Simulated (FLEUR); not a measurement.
## SrMn2P2: which magnetic order is lowest

Aim: find out whether SrMn2P2 carries moments, and which collinear order costs least.

Program: FLEUR MaX-R8.1. Level of theory: LDA (VWN); all-electron FLAPW, Dirac cores, scalar-relativistic bands. Results are calculated unless marked as measured.

## (1) The structure

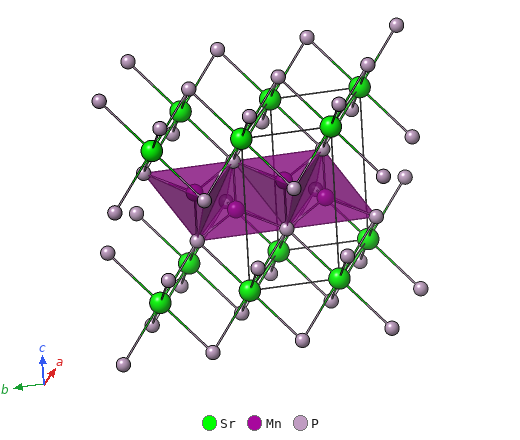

The starting structure, seen from a free direction (strontium green, manganese purple, phosphorus pink). 1×2×1 cells are drawn. Some periodic images of atoms are drawn too.

Structure file:

```
Sr Mn P
1.0
     3.85173    0.00000    0.00000
    -1.92586    3.33569    0.00000
     0.00000    0.00000    7.12575
Sr Mn P
1 2 2
Direct
  0.00000 0.00000 0.00000
  0.66667 0.33333 0.38777
  0.33333 0.66667 0.61223
  0.66667 0.33333 0.70594
  0.33333 0.66667 0.29406
```

The settings of this session are cheaper than careful work needs (see the inputs), so it shows what such settings give, not the properties of the crystal.

The cell comes from a database of computed structures and need not be the stable phase.

## (2) Run 1 (ferro ++)

The parallel start is the test of whether parallel moments hold.

inpgen writes inp.xml from crystal.txt; cutoffs, mixing, functional, smearing and local orbitals are then set in the file. The k list default-1 (kpts.xml, not shown) is a Γ-centred 6×6×6 mesh; where the ranks do not divide the number of points, some are split in two of half the weight.

Contents of inp.xml:

```
<?xml version="1.0" encoding="UTF-8" standalone="no"?>
<fleurInput fleurInputVersion="0.39">
   <comment>
      SrMn2P2
   </comment>
   <calculationSetup>
      <cutoffs Kmax="4.4" Gmax="13.2" GmaxXC="13.2" numbands="0"/>
      <scfLoop itmax="90" minDistance="0.00002" maxIterBroyd="15" imix="Anderson" alpha="0.05" precondParam="0.5" spinf="2.0" sdNocoIR="T"/>
      <coreElectrons ctail="T" frcor="F" kcrel="0" coretail_lmax="0"/>
      <xcFunctional name="vwn" relativisticCorrections="F"/>
      <magnetism jspins="2"/>
      <soc l_soc="F" theta="0.0" phi="0.0" spav="F"/>
      <expertModes spex="0" secvar="F"/>
      <geometryOptimization l_f="F" forcealpha="1.0" forcemix="BFGS" epsdisp="0.00001" epsforce="0.00001"/>
      <ldaU l_linMix="F" mixParam="0.05" spinf="1.0"/>
   </calculationSetup>
   <cell>
      <bzIntegration valenceElectrons="50.0" mode="hist" fermiSmearingEnergy="0.00183747">
         <kPointListSelection listName="default-1"/>
         <xi:include xmlns:xi="http://www.w3.org/2001/XInclude" href="kpts.xml"> </xi:include>
      </bzIntegration>
      <xi:include xmlns:xi="http://www.w3.org/2001/XInclude" href="sym.xml"> </xi:include>
      <bulkLattice scale="1.0">
         <bravaisMatrix>
            <row-1>    7.2787079598246507     0.0000000000000000     0.0000000000000000</row-1>
            <row-2>   -3.6393539799028765     6.3035459999352748     0.0000000000000000</row-2>
            <row-3>    0.0000000000000000     0.0000000000000000    13.4657102631900738</row-3>
         </bravaisMatrix>
      </bulkLattice>
   </cell>
   <atomSpecies>
      <species name="Strontium (Sr)" element="Sr" atomicNumber="38">
         <mtSphere radius="2.8" gridPoints="925" logIncrement="0.014"/>
         <atomicCutoffs lmax="12" lnonsphr="8"/>
         <electronConfig flipSpins="F">
            <coreConfig>(1s1/2) (2s1/2) (2p1/2) (2p3/2) (3s1/2) (3p1/2) (3p3/2) (3d3/2) (3d5/2)</coreConfig>
            <valenceConfig>(4s1/2) (4p1/2) (4p3/2) (5s1/2)</valenceConfig>
         </electronConfig>
         <energyParameters s="5" p="5" d="4" f="4"/>
         <lo type="SCLO" l="0" n="4" eDeriv="0"/>
         <lo type="SCLO" l="1" n="4" eDeriv="0"/>
      </species>
      <species name="Manganese 3.500" element="Mn" atomicNumber="25">
         <mtSphere radius="2.53" gridPoints="837" logIncrement="0.015"/>
         <atomicCutoffs lmax="12" lnonsphr="8"/>
         <electronConfig flipSpins="F">
            <coreConfig>(1s1/2) (2s1/2) (2p1/2) (2p3/2)</coreConfig>
            <valenceConfig>(3s1/2) (3p1/2) (3p3/2) (4s1/2) (3d3/2) (3d5/2)</valenceConfig>
            <stateOccupation state="(3d3/2)" spinUp="1.25" spinDown="0.75"/>
            <stateOccupation state="(3d5/2)" spinUp="3.0" spinDown="0.0"/>
         </electronConfig>
         <energyParameters s="4" p="4" d="3" f="4"/>
         <lo type="SCLO" l="0" n="3" eDeriv="0"/>
         <lo type="SCLO" l="1" n="3" eDeriv="0"/>
      </species>
      <species name="Phosphorous (P)" element="P" atomicNumber="15">
         <mtSphere radius="1.65" gridPoints="547" logIncrement="0.021"/>
         <atomicCutoffs lmax="12" lnonsphr="8"/>
         <electronConfig flipSpins="F">
            <coreConfig>(1s1/2) (2s1/2) (2p1/2) (2p3/2)</coreConfig>
            <valenceConfig>(3s1/2) (3p1/2) (3p3/2)</valenceConfig>
            <stateOccupation state="(3p1/2)" spinUp="0.500000" spinDown="0.500000"/>
            <stateOccupation state="(3p3/2)" spinUp="1.000000" spinDown="1.000000"/>
         </electronConfig>
         <energyParameters s="3" p="3" d="3" f="4"/>
      </species>
   </atomSpecies>
   <atomGroups>
      <atomGroup species="Strontium (Sr)">
         <relPos label="                   1">.0000000000 .0000000000 .0000000000</relPos>
         <force calculate="T" relaxXYZ="TTT"/>
      </atomGroup>
      <atomGroup species="Manganese 3.500">
         <relPos label="                   2">-1.000/3.000 1.000/3.000 .3877740000</relPos>
         <relPos label="                   3">1.000/3.000 -1.000/3.000 -.3877740000</relPos>
         <force calculate="T" relaxXYZ="TTT"/>
      </atomGroup>
      <atomGroup species="Phosphorous (P)">
         <relPos label="                   4">-1.000/3.000 1.000/3.000 -.2940590000</relPos>
         <relPos label="                   5">1.000/3.000 -1.000/3.000 .2940590000</relPos>
         <force calculate="T" relaxXYZ="TTT"/>
      </atomGroup>
   </atomGroups>
   <output dos="F" band="F" slice="F">
      <bandDOS minEnergy="-.5*Htr" maxEnergy="0.5*Htr" sigma="0.015" storeEVData="T"/>
      <plotting iplot="0" polar="F">
         <plot TwoD="T" vec1="  1.0  0.0  0.0" vec2="  0.0  1.0  0.0" vec3="  0.0  0.0  1.0" zero="  0.0  0.0  0.0" file="plot"/>
      </plotting>
      <moessbauerParams electricFieldGradient="F" isomerShift="F" coreHyperfine="F" valenceHyperfine="F"/>
   </output>
</fleurInput>
```

Contents of crystal.txt:

```
SrMn2P2
&input film=F cartesian=F /
3.85172637721  0.00000000000  0.00000000000
-1.92586318860  3.33569289109  0.00000000000
0.00000000000  0.00000000000  7.12574700000
1.8897261246
1.0 1.0 1.0

5
38 0.00000000000  0.00000000000  0.00000000000
25 0.66666666667  0.33333333333  0.38777400000 : 3.500
25 0.33333333333  0.66666666667  0.61222600000 : 3.500
15 0.66666666667  0.33333333333  0.70594100000
15 0.33333333333  0.66666666667  0.29405900000

&kpt div1=6 div2=6 div3=6 gamma=T /
```

Started as:

```console
OMP_NUM_THREADS=1 inpgen -f crystal.txt > inpgen.log  # inp.xml is then edited as shown
OMP_NUM_THREADS=1 mpirun -n 4 fleur_MPI > fleur.log
```

Log:

```text
Welcome to FLEUR        (www.flapw.de)
      MaX-Release 8.1          (www.max-centre.eu)

 ========== k-point set info ==========
 Selected k-point list: default-1
 k-point list type: mesh
 0 x 0 x 0
 Number of k points: 36

 ------------Calculation Setup---------------------------
 Number of MPI-tasks      :            4
 Number of PE/node        :            4
 Number of OMP-threads    :            1
 k-points in parallel     :            4
 pe's per k-point         :            1
 No of k-point loops      :            9
 Eigenvalue solver        :       lapack
 Number of basis functions:          933
 Approximate size of matrices (H+S) per k-point:         0.013 GB
 --------------------------------------------------------
 Iteration:     1   Distance:      13.85187579 me/bohr^3
 Iteration:     2   Distance:      13.32310490 me/bohr^3
 Iteration:     3   Distance:      11.69883164 me/bohr^3
 Iteration:     4   Distance:       9.29272816 me/bohr^3
 Iteration:     5   Distance:       5.64220014 me/bohr^3
 Iteration:     6   Distance:       4.34754058 me/bohr^3
 Iteration:     7   Distance:       3.04115736 me/bohr^3
 Iteration:     8   Distance:       2.94833954 me/bohr^3
 Iteration:     9   Distance:       2.19277209 me/bohr^3
 Iteration:    10   Distance:       1.09536598 me/bohr^3
 Iteration:    11   Distance:       1.01702509 me/bohr^3
 Iteration:    12   Distance:       0.35796573 me/bohr^3
 Iteration:    13   Distance:       0.31726945 me/bohr^3
 Iteration:    14   Distance:       0.14915520 me/bohr^3
 Iteration:    15   Distance:       0.09015978 me/bohr^3
 Iteration:    16   Distance:       0.08805170 me/bohr^3
 Iteration:    17   Distance:       0.07749706 me/bohr^3
 Iteration:    18   Distance:       0.02366753 me/bohr^3
 Iteration:    19   Distance:       0.01651365 me/bohr^3
 Iteration:    20   Distance:       0.01783884 me/bohr^3
 Iteration:    21   Distance:       0.00398100 me/bohr^3
 Iteration:    22   Distance:       0.00109524 me/bohr^3
 Iteration:    23   Distance:       0.00114014 me/bohr^3
 Iteration:    24   Distance:       0.00024859 me/bohr^3
 Iteration:    25   Distance:       0.00004775 me/bohr^3
 Iteration:    26   Distance:       0.00004210 me/bohr^3
 Iteration:    27   Distance:       0.00001867 me/bohr^3

 ********************************************************************
 Run finished successfully
 Stop message:
   all done
 ********************************************************************

--- out.xml (last complete iteration) ---
<iteration numberForCurrentRun="   27" overallNumber="   27">
         [... left out ...]
         <bandgap value="0.0024529022" units="eV"/>
         <sumValenceSingleParticleEnergies value="-27.5191784565" units="Htr"/>
         <FermiEnergy value="0.2941523935" units="Htr"/>
         <valenceDensity>
            <mtCharges spin="1">
               <mtCharge atomType="1" total="4.1784155" s="1.0412772" p="2.9374387" d="0.1866634" f="0.0108862"/>
               <mtCharge atomType="2" total="8.1981477" s="1.2314710" p="3.2757528" d="3.6583086" f="0.0242614"/>
               <mtCharge atomType="3" total="0.8406921" s="0.3572272" p="0.4578538" d="0.0241198" f="0.0013133"/>
            </mtCharges>
            <mtCharges spin="2">
               <mtCharge atomType="1" total="4.1884845" s="1.0436556" p="2.9406818" d="0.1906913" f="0.0112951"/>
               <mtCharge atomType="2" total="6.3242993" s="1.2148408" p="3.2624572" d="1.8144043" f="0.0245866"/>
               <mtCharge atomType="3" total="0.8899397" s="0.3606252" p="0.5097484" d="0.0187337" f="0.0007326"/>
            </mtCharges>
            <spinDependentCharge spin="1" total="26.7993968" interstitial="4.5433018" mtSpheres="22.2560950"/>
            <spinDependentCharge spin="2" total="23.2006032" interstitial="4.5836405" mtSpheres="18.6169626"/>
            <totalCharge value="50.0000000000"/>
         </valenceDensity>
         [... left out ...]
         <allElectronCharges>
            <spinDependentCharge spin="1" total="60.7993968" interstitial="4.5508105" mtSpheres="56.2485863"/>
            <spinDependentCharge spin="2" total="57.2006031" interstitial="4.5911710" mtSpheres="52.6094321"/>
            <totalCharge value="117.9999999726"/>
         </allElectronCharges>
         <magneticMomentsInMTSpheres units="muBohr">
            <globalMagMoment atomType="1" vec="0.00000   0.00000  -0.01007"/>
            <localMagMoment atomType="1" vec="0.00000   0.00000  -0.01007"/>
            <globalMagMoment atomType="2" vec="0.00000   0.00000   1.87385"/>
            <localMagMoment atomType="2" vec="0.00000   0.00000   1.87385"/>
            <globalMagMoment atomType="3" vec="0.00000   0.00000  -0.04924"/>
            <localMagMoment atomType="3" vec="0.00000   0.00000  -0.04924"/>
         </magneticMomentsInMTSpheres>
         <moessbauerParams unitsHFF="kG" unitsIS="e/bohr^3" unitsEFG="Htr/bohr^2">
         </moessbauerParams>
         <totalEnergy value="    -6171.4552818413" units="Htr">
            <sumOfEigenvalues value="    -3584.3030879481">
               <coreElectrons value="-3556.7839094917"/>
               <valenceElectrons value="-27.5191784565"/>
            </sumOfEigenvalues>
            <densityCoulombPotentialIntegral value="-9553.6452155319"/>
            <densityEffectivePotentialIntegral value="-9879.4443391539"/>
            <chargeDenXCDenIntegral value="-246.1074822158"/>
            <FockExchangeEnergyValence value="0.0000000000"/>
            <FockExchangeEnergyCore value="0.0000000000"/>
            <atomTypeDependentContributions atomType="1">
               <electronNucleiInteractionDifferentMTs value="3827.8406411202"/>
               <MadelungTerm value="-16.1328031649"/>
            </atomTypeDependentContributions>
            <atomTypeDependentContributions atomType="2">
               <electronNucleiInteractionDifferentMTs value="2766.1206439316"/>
               <MadelungTerm value="-11.8064946606"/>
            </atomTypeDependentContributions>
            <atomTypeDependentContributions atomType="3">
               <electronNucleiInteractionDifferentMTs value="794.2937352211"/>
               <MadelungTerm value="-27.4721249669"/>
            </atomTypeDependentContributions>
            <tkbTimesEntropy value="0.0010534003"/>
            <freeEnergy value="-6171.4563352417"/>
            <extrapolationTo0K value="-6171.4558085415"/>
         </totalEnergy>
         <densityConvergence units="me/bohr^3">
            <chargeDensity spin="1" distance="0.0000097503"/>
            <chargeDensity spin="2" distance="0.0000155897"/>
            <overallChargeDensity distance="0.0000186657"/>
            <spinDensity distance="0.0000181054"/>
         </densityConvergence>
      </iteration>
```

Run time: 2.1 min. Hardware: 4 MPI ranks of Intel Xeon 6975P-C (Granite Rapids), shared host; peak memory 0.53 GiB.

Spin moment in the muffin-tin sphere by atom:

| atom | spin moment in the muffin-tin sphere (μB) |
| --- | --- |
| Sr1 | -0.01 |
| Mn2 | 1.87 |
| Mn3 | 1.87 |
| P4 | -0.05 |
| P5 | -0.05 |

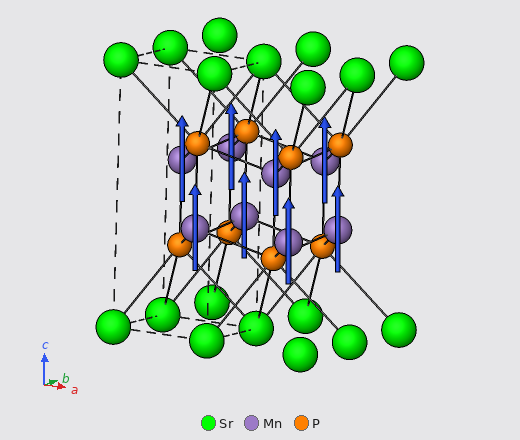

Spin moment in the muffin-tin sphere as arrows, the longest 1.87 μB. Up and down stand for the sign. Arrows give size and sign along the axis of quantisation, drawn up and down the page. Bonds to atoms that aren't drawn are left out. 2×2×1 cells are drawn. Some periodic images of atoms are drawn too.

This step gave:

| Property | Result |
| --- | --- |
| free energy | -167933.8820 eV |
| program's band gap on this mesh (in a metal only a level spacing) | 0.002453 eV |
| magnetization | 3.599 μB |
| final state | ferromagnetic |

After 27 cycles the largest moment stands at 1.87 μB.

(Continued in part 2 of 3.)

[Logs and program files are shortened in this print: banners, set-up blocks, solver, clock and traceback lines can be left out without a mark of their own.]

[Logs are printed without paths, hosts, clocks, repeated set-up lines and the standing remarks that a program may print on its own settings, such as how far it seeks lower states.]

[Hosts, paths, dates, database ids (printed as entryN), source tags and the programs' standing remarks are cut or masked in the printed files.]

[Where a cell is said to come from a database of computed structures, the database is the Materials Project.]
